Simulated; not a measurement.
# How KCl expands on heating

Sylvite (KCl), cubic, space group Fm3̄m (No. 225); a = 6.077 Å. Computed with LDA phonons in the quasi-harmonic approximation.

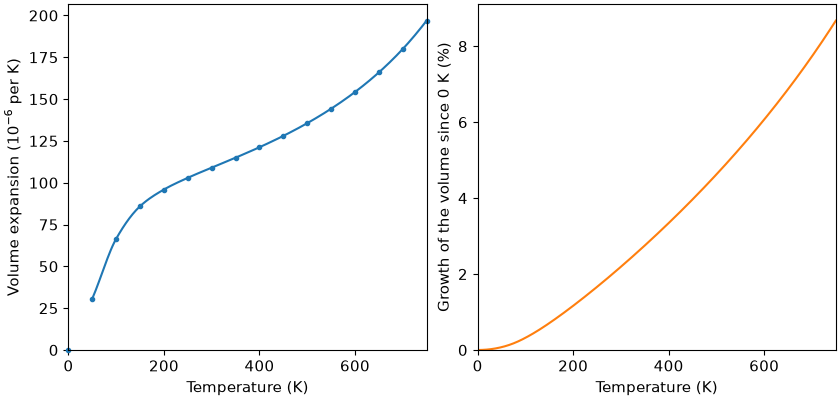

At 300 K the volume grows by 109.0 × 10⁻⁶ per kelvin, which is 36.3 × 10⁻⁶ for a length. From 0 to 750 K the volume grows by 8.67 % in all. These are quasi-harmonic values: phonons at several volumes, no other anharmonic effects.

Wall times in the study that this comes from, which may hold more runs than are used here (unnamed code, LDA, KCl, 2 atoms), all on 4 threads of Arm Neoverse V2, shared host:

| run | k-mesh | cutoff | q-mesh | runs | wall time |
| --- | --- | --- | --- | --- | --- |
| SCF | 6×6×6 | 420 eV | – | 1 | 0.82 s |
| cell relaxation | 6×6×6 | 420 eV | – | 2 | 0.58 to 1.4 s each |
| cell relaxation | 8×8×8 | 420 eV | – | 1 | 1.1 s |
| DFPT phonons and thermal expansion | 8×8×8 | 487.2 eV | 2×2×2 | 1 | 2.3 min |
